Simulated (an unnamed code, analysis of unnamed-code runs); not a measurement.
# The hydrogen interstitial H_i (bond centre, by N) in Li9S3N (Pm-3m) at charge +1, part 2 of 2

One charge state (+1) of a hydrogen interstitial in Li9S3N (Pm-3m), run in a cell of 104 host atoms with 1 H put in.

unnamed code; plane-wave PAW DFT, PBEsol; relaxation and single points of a defect supercell at fixed charge in a uniform background.

So far: Set-up; Relaxation, PBEsol.

## Step 2: Relaxation, PBEsol (continued)

Level of this step: plane-wave PAW DFT, PBEsol; relaxation of all atoms of a defect supercell at fixed charge in a uniform background (unnamed code).

Step by step:

```tsv
step	energy less that of the first step (eV)	largest force component (eV/Å)
1	0.0000	4.7689
2	-1.5874	2.8197
3	-2.4266	1.9391
4	-2.7468	0.3209
5	-2.7883	0.6716
6	-2.8471	0.2762
7	-2.9039	0.2951
8	-2.9278	0.0156
9	-2.9278	0.0157
10	-2.9283	0.0029
```

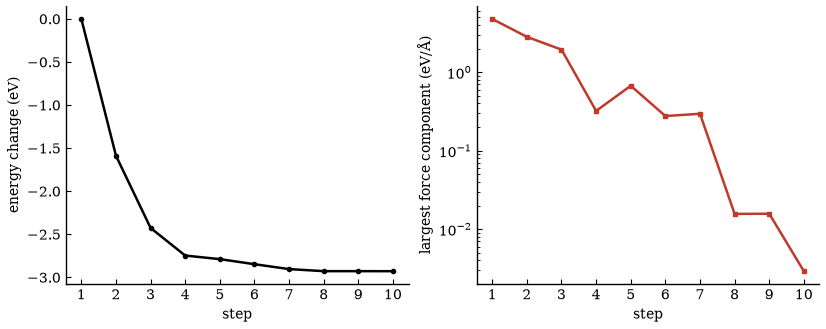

Energy and largest force along the relaxation.

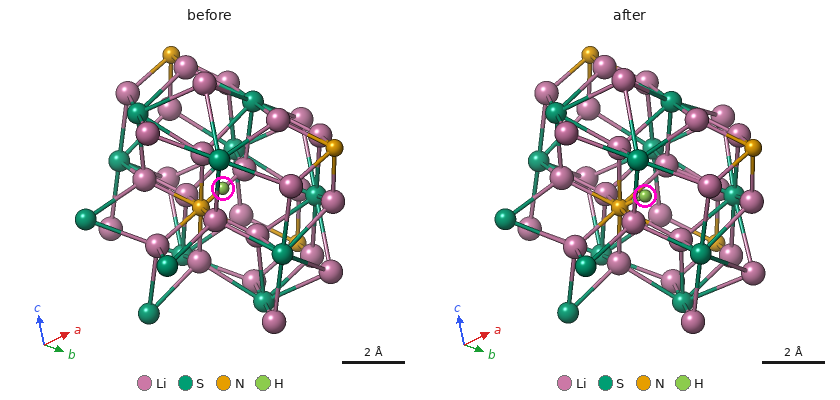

Before and after: the atoms that start within 5 Å of the centre. H105, which moves most, is ringed if it is among them.

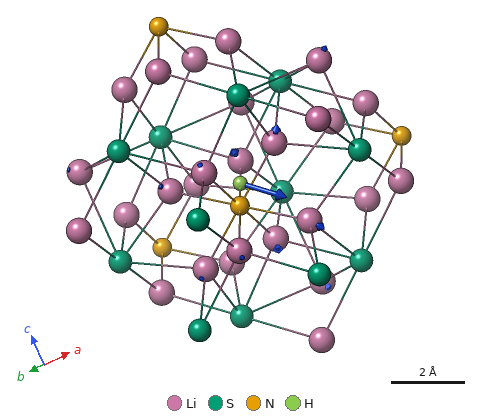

Displacements in the relaxation from the typed sites near the centre, exaggerated, the mean shift taken out; the longest in the cell stands for 0.94 Å.

The atoms that moved most (Å, from the sites as typed, ahead of the random displacement, the mean shift of all atoms taken out):

```tsv
atom	dx	dy	dz	length
H105	0.441	-0.584	-0.584	0.937
Li93	0.041	0.156	0.156	0.224
Li87	0.040	0.155	-0.144	0.215
Li69	0.040	-0.144	0.155	0.215
Li60	0.040	-0.143	-0.143	0.206
Li98	0.072	0.081	0.081	0.136
Li72	0.071	-0.068	0.079	0.127
Li85	0.071	0.079	-0.068	0.127
```

The largest force component ends at 0.0029 eV/Å, within the tolerance of 0.01 eV/Å. The energy fell by 2.93 eV, counted from the randomly displaced start.

Neighbours of H105 at the end:

```tsv
atom	distance (Å)
N104	1.043
Li93	1.894
Li69	1.894
Li87	1.894
Li60	1.896
Li44	2.842
Li27	2.843
Li19	2.843
Li3	2.844
```

## Step 3: Single point on the relaxed structure

This run also reports how far each state near the gap is spread.

File qp1.point/input.yaml:

```yaml
crystal:
  checkpoint: "../qp1.relax_smeared.run"
  host: checkpoint
total_charge: 1
basis:
  ecutwfc: 420
  xc_grid: 2
hamiltonian:
  xc: pbesol
kpoints:
  mp_grid: { grid: [1, 1, 1] }
scf:
  occupations: { method: fermi_dirac, width: 0.01 }
  max_iter: 60
output:
  forces: true
  eigenvalues: true
  charged_corrections:
    epsilon: 4.54
    static_epsilon: 11.18
    defect_position: [0.554215, 0.554215, 0.554215]
  eigenstates: { localisation: true }
  populations: true
  band_densities: [{ bands: [v1, v1] }, { bands: [c1, c1] }]
  write_density: true
  write_potential: true
  volumetric_format: npy
  elf: true
checkpoint:
  read: "../qp1.relax_smeared.run"
  write: "../qp1.point.run"
  compress: false
  write_wavefunctions: false
  write_every: 100000
```

Command:

```console
$ dft run input.yaml --threads 4 --pin off --max-ram 7536MiB --backend cpu --events-out ev --progress --plain --runs-dir out
```

Numbers of over 12 decimals in the logs are rounded to 6 here.

The program printed:

```text
[...]
Warning: the atoms were moved onto the symmetric positions of the space group found under crystal.symmetry.tolerance 1.0e-5 (fractional; [...]
Warning: checkpoint.read: the run can stay near the saved state's solution: 86 site(s) moved relative to the saved geometry (max |Δs| = 5.160e-6 fractional); [...]
crystal.checkpoint: the structure is that of <dir>, a `relax` run, at its step 10: its result, under pbesol at a charge of 1 e; 105 atoms read, 0 with a starting moment; crystal.structure_sha256 for this input is
[...]
Crystal: 105 atoms, lattice volume = 1298.402 Å³
Basis set: ecut = 420 eV, 25413 PW (Γ), exchange–correlation on 150×150×150 points (8 copies of the dense FFT grid, shifted against one another)
Bands: 305, of which v1, the nominal top of the filled ones, is band 200 counted from 1 (199 counted from 0)
Symmetry: 2 space group operations
[...]
k-points: 1
[...]
iter 1 solved again at ethr=2.84e-8 eV; its pass at ethr=3.10e-3 eV (dr2=1.14e-4 eV) is discarded
[...]
SCF iter   6: F=-39012.429707 eV  HF=-39012.429707 eV  |F-HF|=0.00e0  |Δ(HF+E_count)|=  7.28e-12  Δρ=3.49e-8  dr2=8.56e-12  ethr=1.00e-12  ⟨swp⟩=4.0  Hψ=916  notcnv=0
SCF 1 converged in 6 iterations: F = -39012.429707 eV  dr2 = 8.56e-12
[...]
SCF converged after 6 iterations
Free energy (F): -39012.429707 eV
[...]
Internal energy: -39012.429707 eV  (E = F + TS)
E sigma→0 (E₀):  -39012.429707 eV
Fermi energy:    4.903509 eV
[...]
--- Forces (eV/Å), atoms counted from 1 ---
  atom   1  Li     0.00061367    -0.00023806    -0.00024985
  atom   2  Li    -0.00041390     0.00010518     0.00010518
  [... 16 atoms left out ...]
  atom  19  Li     0.00092618    -0.00098633     0.00088348
  [... 7 atoms left out ...]
  atom  27  Li     0.00092618     0.00088348    -0.00098633
  [... 16 atoms left out ...]
  atom  44  Li     0.00022258     0.00100169     0.00100169
  [... 15 atoms left out ...]
  atom  60  Li     0.00009999    -0.00113941    -0.00113941
  [... 8 atoms left out ...]
  atom  69  Li     0.00010037    -0.00070942     0.00094667
  [... 17 atoms left out ...]
  atom  87  Li     0.00010037     0.00094667    -0.00070942
  [... 5 atoms left out ...]
  atom  93  Li    -0.00075591    -0.00004745    -0.00004745
  [... 9 atoms left out ...]
  atom 103  S     -0.00040028     0.00020666    -0.00084369
  atom 104  N     -0.00290436     0.00022752     0.00022752
  atom 105  H      0.00129500    -0.00105913    -0.00105913
  max |Σ_I F_I| component: 1.79e-5 eV/Å
--- Charged-cell corrections in eV (Makov–Payne, q = +1.000 e, ε = 4.540 of the electrons, 11.180 with the ions) ---
[...]
E_corr1          = +0.412447  (monopole, q²α_M/2εL)
  F Makov-Payne    = n/a  (the rows are of the electrons' constant alone; dft place-levels tells what screens the charge)
[...]
--- Band table (eV) ---
[...]
--- Löwdin populations: 105 sites ---
  site symbol       q [e]
     0     Li      2.3578
     1     Li      2.3571
  [... 16 atoms left out ...]
    18     Li      2.3484
  [... 7 atoms left out ...]
    26     Li      2.3484
  [... 16 atoms left out ...]
    43     Li      2.3484
  [... 15 atoms left out ...]
    59     Li      2.3438
  [... 8 atoms left out ...]
    68     Li      2.3437
  [... 17 atoms left out ...]
    86     Li      2.3437
  [... 5 atoms left out ...]
    92     Li      2.3437
  [... 9 atoms left out ...]
   102      S      7.0858
   103      N      6.3654
   104      H      0.8525
  spilling = 0.015425 (of n_electrons = 400.000000)
--- Band densities, each state counted as filled ---
  window                                       electrons  max residual (eV)  cut levels
  bands: [v1, v1]                               2.000000             2.3e-9           1
  bands: [c1, c1]                               2.000000             1.2e-7           0
```

The job ended after 17 s (4 threads of Arm Neoverse V2, shared host; peak memory 1.5 GiB).

The column dr2 measures how far the density is from self-consistency, as an energy; F and HF (Harris–Foulkes) agree once it is small.

From eigenstates.tsv, first k-point; energies on the run's zero. The participation number counts the atoms that a state is spread over, of 105; bands count from 0.

```tsv
spin	band	energy (eV)	occupation	participation	largest share on	share
both	194	3.610	2.00	10.5	N65	0.24
both	195	3.622	2.00	12.3	N26	0.16
both	196	3.622	2.00	12.3	N26	0.16
both	197	3.741	2.00	16.8	N52	0.13
both	198	3.748	2.00	17.7	N52	0.12
both	199	3.748	2.00	17.7	N52	0.12
both	200	6.050	0.00	84.4	H105	0.03
both	201	6.098	0.00	87.8	Li3	0.01
both	202	6.519	0.00	61.9	Li98	0.03
both	203	7.259	0.00	65.2	H105	0.06
both	204	7.523	0.00	78.7	Li2	0.02
```

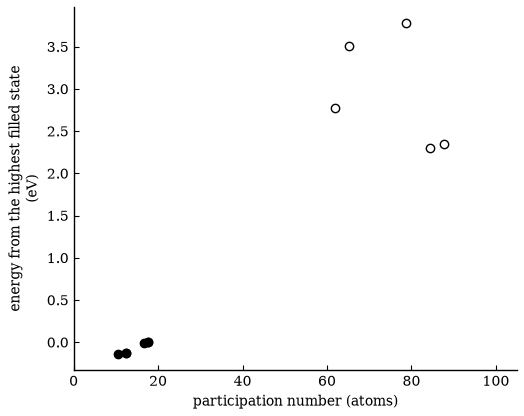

States next to the filling edge at the first k-point: energy against spread. Filled marks are occupied, open marks empty.

Under PBEsol at the zone centre alone, the highest filled state is spread over 18 of 105 atoms, and the lowest empty one, 2.30 eV above it, is spread over 84 of 105 atoms.

Löwdin populations of the atoms near the centre, and their excess over far atoms of the same element, which can also hold differences between inequivalent host sites (the log counts sites from 0):

```tsv
atom	distance from the centre (Å)	electrons	excess
H105	0.94	0.852	-
N104	1.02	6.365	-0.310
Li93	1.23	2.344	-0.014
Li44	2.02	2.348	-0.009
Li69	2.15	2.344	-0.014
Li87	2.16	2.344	-0.014
Li19	2.64	2.348	-0.009
Li27	2.64	2.348	-0.009
```

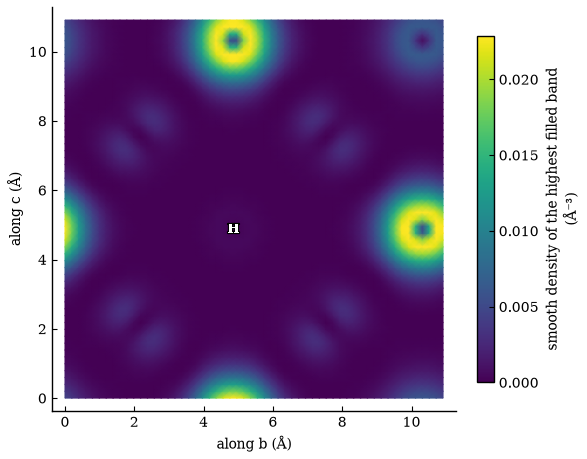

Smooth density of the highest filled band in the bc plane at fractional x = 0.554, through the centre, with atoms of H within 0.45 Å of it.

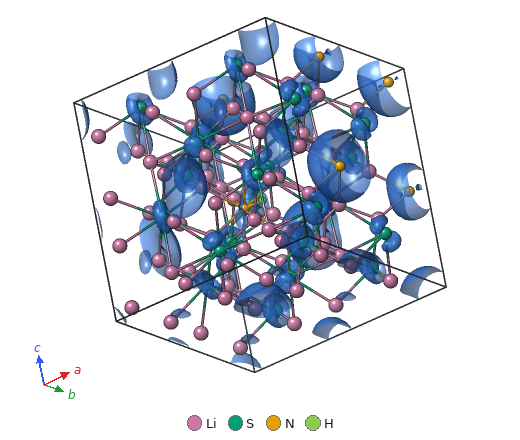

Surface of smooth density of the highest filled band = 0.0038 Å⁻³, which holds about 70 % of the integral of its size. Bonds to atoms that aren't drawn are left out.

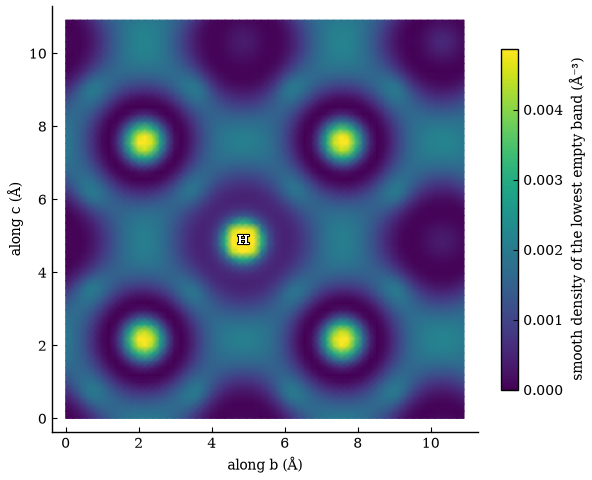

Smooth density of the lowest empty band in the bc plane at fractional x = 0.554, through the centre, with atoms of H within 0.45 Å of it.

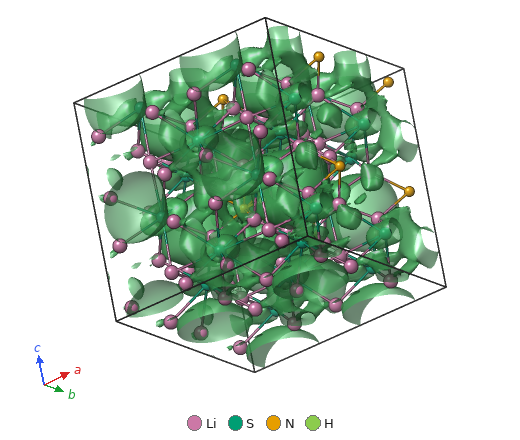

Surface of smooth density of the lowest empty band = 0.0018 Å⁻³, which holds about 70 % of the integral of its size. Bonds to atoms that aren't drawn are left out.

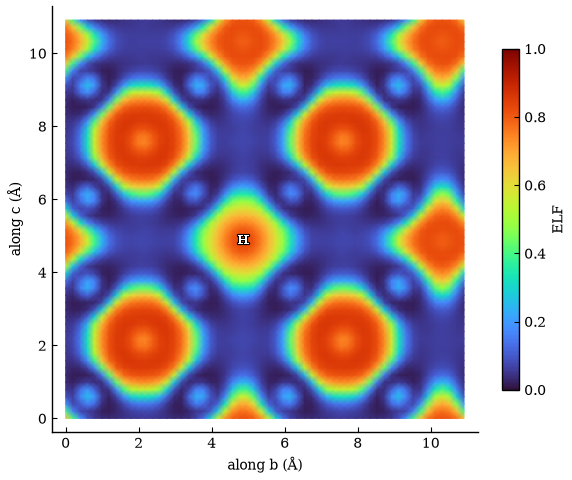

ELF in the bc plane at fractional x = 0.554, through the centre, with atoms of H within 0.45 Å of it. It is the smooth field of the valence electrons, not physical close to the nuclei.

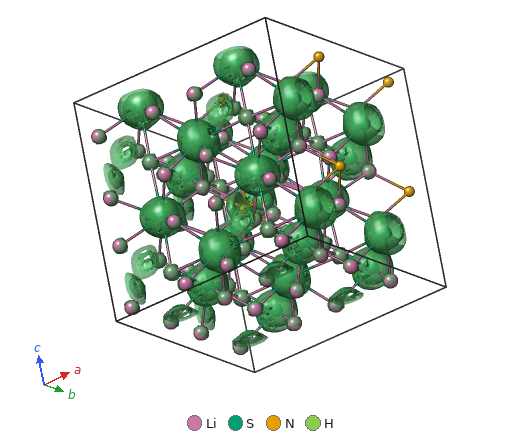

Surface of ELF = 0.85. Bonds to atoms that aren't drawn are left out.

From the caveats of place-levels on the PBEsol run of this state at the zone centre alone, each cut to its opening words:

- charge +1: it parts from the run at its places by a charge that spreads by about 4.3 Å along one vector (1.9 Å or more is wide), by its potential at epsilon 4.54, taken [...]
- charge +1: its only k-point is the zone centre, where a defect's energies can be off by tenths of an eV or more
- charge +1: its displacements don't fall off away from the defect: farther atoms stand 0.011 Å off the host's places

## Step 4: Outcome

| Quantity | Value |
| --- | --- |
| charge | +1 |
| total moment | none, the run has no spin polarisation |
| energy gained in the first finished relaxation of this state as set up | 2.93 eV, from the start as set up |
| largest displacement from the places given at the start | 0.94 Å |
| neighbours of H105 | N 1.04, Li 1.89, Li 1.89, Li 1.89, Li 1.90, Li 2.84, Li 2.84, Li 2.84, Li 2.84 Å |
| highest filled state at the first k-point | spread over 18 of 105 atoms |
| lowest empty state at the first k-point | 2.30 eV above it, spread over 84 of 105 atoms |

In words: At charge +1 the cell relaxes by 2.93 eV from its start (a figure that depends in part on that start) in its first finished relaxation; after the last one (PBEsol) atoms stand up to 0.94 Å from the places given at the start; at the first k-point the highest filled state is spread over 18 of 105 atoms and the lowest empty one lies 2.30 eV above it. place-levels (PBEsol) holds charge +1 at 0 μB, and puts (+1/0) at 2.08 eV above the valence top, with a gap of 2.37 eV. The energy fell by 2.928 eV from the randomly displaced start; against the sites as typed, H105 ends farthest off, by 0.94 Å, once the mean shift is taken out. H105 ends 0.94 Å from where it was put, so the defect's name tells the start alone. Against a neutral run at the same places, place-levels reads the difference in charge as wide (4.31 Å where it is widest against the cell, wide from 1.89 Å); the carrier so read can be that of either run. What this leaves open: sampling at the zone centre alone can move energies of charged and open-shell states by tenths of an eV or more in cells of this size; PBEsol makes the gap too small and tends to spread out bound carriers.

[Logs are printed without paths, hosts, clocks, repeated set-up lines and the standing remarks that a program may print on its own settings, such as how far it seeks lower states.]

[Hosts, paths, dates, database ids (printed as entryN), source tags and the programs' standing remarks are cut or masked in the printed files.]

[A defect's name tells the site on which it was built; relaxed atoms can leave that site.]

[For some hosts the program warned that the k-mesh of the response run may be too coarse for force constants and the static dielectric constant; such warnings are not shown here.]
